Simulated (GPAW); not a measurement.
# InAs: how losses change with momentum transfer

InAs in the cubic space group F4̄3m; a = 6.036 Å. GPAW computed the loss function with LDA in the random-phase approximation, with local fields, on 16 × 16 × 16 k-points and with Lorentzian lines of 0.30 eV full width. Each curve belongs to one momentum that the fast electron hands over, and is widened by a Gaussian of 0.8 eV, much as a spectrometer would do.

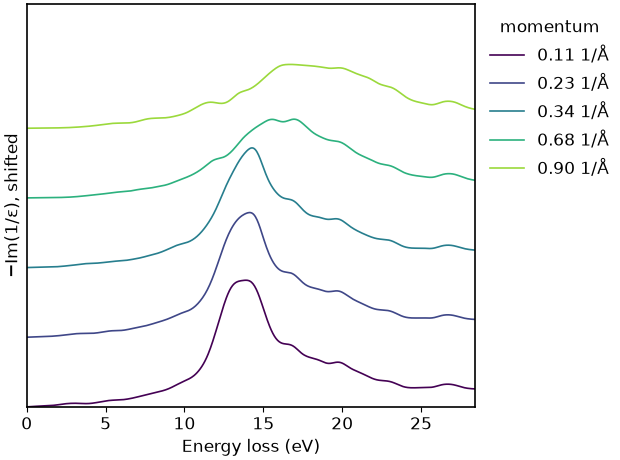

| momentum (1/Å) | highest point (eV) | its height |
| --- | --- | --- |
| 0.11 | 13.9 | 2.34 |
| 0.23 | 14.2 | 2.30 |
| 0.34 | 14.3 | 2.21 |
| 0.68 | 16.9 | 1.45 |
| 0.90 | 16.7 | 1.18 |

The highest point moves up with momentum, from 13.9 to 16.7 eV. Such a step can come from weight that passes from one maximum to another, rather than from one excitation that shifts. The momentum points along a body diagonal of the cube.

Wall times in the study that this comes from, which may hold more runs than are used here (GPAW, LDA, InAs, 2 atoms, cutoff 400 eV), all on 1 thread of Arm Neoverse V1, shared host:

| run | k-mesh | local-field cutoff | wall time |
| --- | --- | --- | --- |
| SCF | 7×7×7 | – | 4.7 s |
| states at fixed density | 16×16×16 | – | 2.2 min |
| loss spectrum | 16×16×16 | 80 eV | 2.7 min |

Each time is that of one step. Some steps read the files of earlier runs, which need not all be listed here.
